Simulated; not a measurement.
# Te on the Ta site in LiTaO₃: how the atoms around it move

Te on the Ta site in LiTaO₃, a crystal with space group R3c: charge state −1, in a supercell of 80 atoms. The atoms were relaxed with PBEsol.

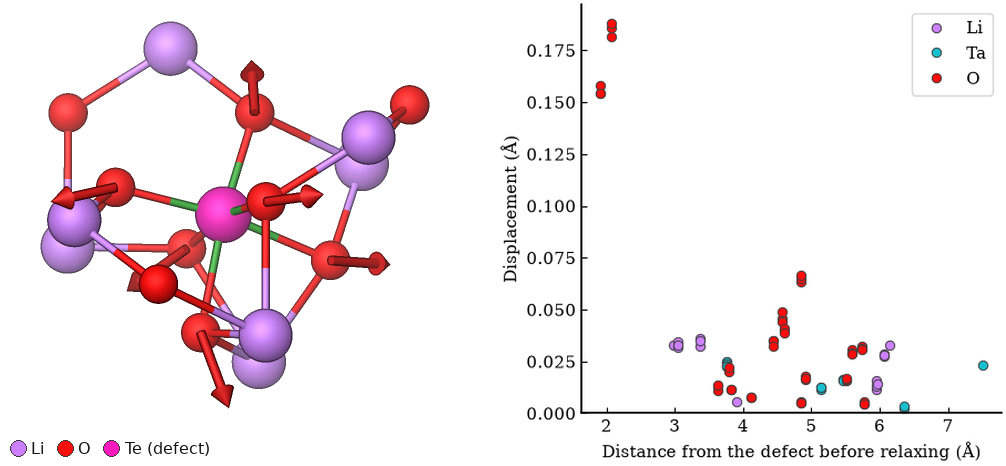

Left: the surroundings of the defect before relaxing, with arrows 8 times as long as the displacements. Right: how far each other atom moves.

The nearest neighbours of the Te atom are six O. Their distance from it grows from 1.99 to 2.14 Å on average. The largest displacement of another atom is 0.19 Å; beyond 5.1 Å, half the shortest distance between a defect and its periodic image, no atom moves by more than 0.04 Å.

The run (relaxation of atoms, PBEsol, Li16Ta15TeO48, 80 atoms, charge -1, k-mesh 1×1×1, cutoff 420 eV) took 2.6 min on 4 threads of Arm Neoverse V1, shared host.
